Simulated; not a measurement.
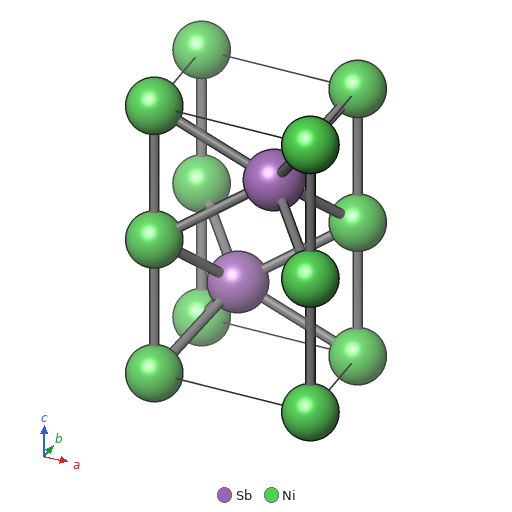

System: NiSb, space group P6_3/mmc (No. 194). The picture shows the conventional cell.

Starting cell:
```yaml
crystal:
  lattice:
    - [3.92800, 0.00000, 0.00000]
    - [-1.96400, 3.40175, 0.00000]
    - [0.00000, 0.00000, 5.12000]
  atoms:
    - { symbol: Sb, position: [0.66667, 0.33333, 0.75000] }
    - { symbol: Sb, position: [0.33333, 0.66667, 0.25000] }
    - { symbol: Ni, position: [0.00000, 0.00000, 0.50000] }
    - { symbol: Ni, position: [0.00000, 0.00000, 0.00000] }
```

How it was computed, with an electronic-structure code: all-electron LAPW DFT, collinear spins; energies at scaled volumes of the given cell, shape and fractions fixed, counted from the fit's minimum, third-order Birch-Murnaghan fit. Level: PBEsol, collinear spin.

k mesh 8×8×5; occupations Fermi–Dirac; smearing width 0.05 eV; potentials all electron LAPW, scalar relativistic; program settings basis error eV/atom 0.001.

Describe the result: the energy against volume. The volume takes the values 16.08, 16.42, 16.76, 17.10, 17.45, 17.79, 18.13 Å³/atom.

A third-order Birch–Murnaghan fit gives V0 = 16.83 Å³/atom, B0 = 130 GPa and B′ = 5.2. The energy is 14.82 meV/atom at volume 16.08 Å³/atom and 35.12 meV/atom at 18.13 Å³/atom; the lowest computed point is at volume 16.76 Å³/atom (0.10 meV/atom), in a single well.

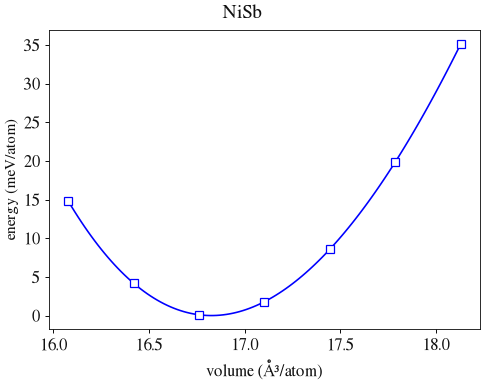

Limits of the calculation: the program warns: seeded moment not kept; shape and atomic fractions are frozen while scaling, which makes layered, chain and framework solids too stiff.

Run time: the PBEsol equation of state behind this (4 atoms in its input) took 2.6 min (wall time) on 4 threads of Arm Neoverse V2. The host was shared with other jobs. The program was a development build.
